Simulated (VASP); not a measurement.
# Atoms in Ir₂P

Ir₂P in the cubic space group Fm3̄m, with a = 5.526 Å. The picture shows the structure after relaxing cell and atoms with AM05 in VASP.

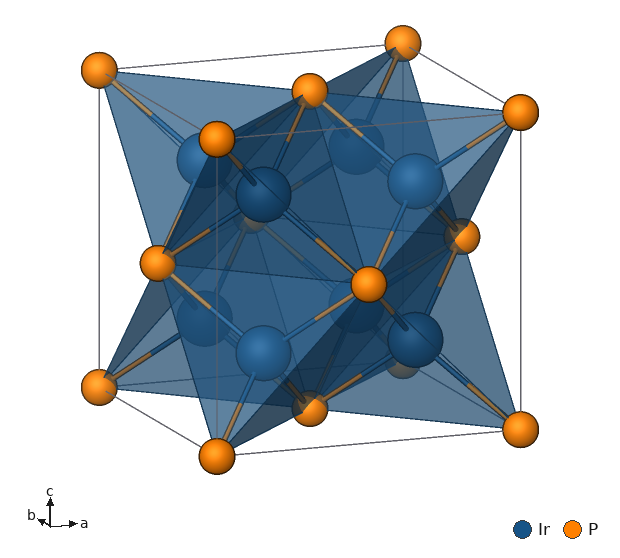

The Ir atoms sit inside the shaded polyhedra. The frame is the conventional cell.

Each Ir has four P neighbours, 2.39 Å away, at the corners of a regular tetrahedron. The IrP₄ tetrahedra share edges and corners with one another. Each P is bound to eight Ir. The bonds link all atoms into one three-dimensional net.

The conventional cell holds 4 formula units in 168.8 Å³, which makes a density of 16.35 g/cm³.

The run (VASP, cell relaxation, AM05, PIr2, 3 atoms, k-mesh 12×12×12, cutoff 450 eV) took 28 s on 4 MPI ranks of Intel Xeon Platinum 8559C (Emerald Rapids), shared host.
